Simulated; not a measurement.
# ZnSe: why a crystal expands when it is heated

Stilleite (ZnSe), cubic, space group F4̄3m (No. 216). Phonons at six volumes (LDA) give the vibrational free energy that is added to the static energy. Triangles mark the minima; the curves are shifted so that they don't overlap.

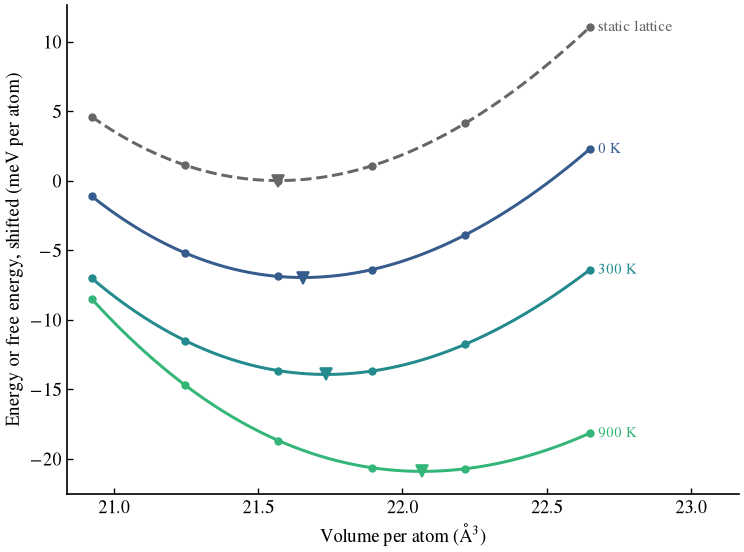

Zero-point vibrations alone move the best volume from 21.57 to 21.65 Å³ per atom, by 0.40 %. At 900 K the minimum lies at 22.07 Å³, 1.9 % above that at 0 K. Where phonons soften on expansion, a larger volume gains entropy, and with temperature that outweighs the elastic cost.

Values given without a source come from calculations.

Measured cost: 2.3 min on 4 threads of Arm Neoverse V1, shared host (DFPT phonons, LDA, ZnSe, 2 atoms, k-mesh 8×8×8, cutoff 420 eV, q-mesh 4×4×4).
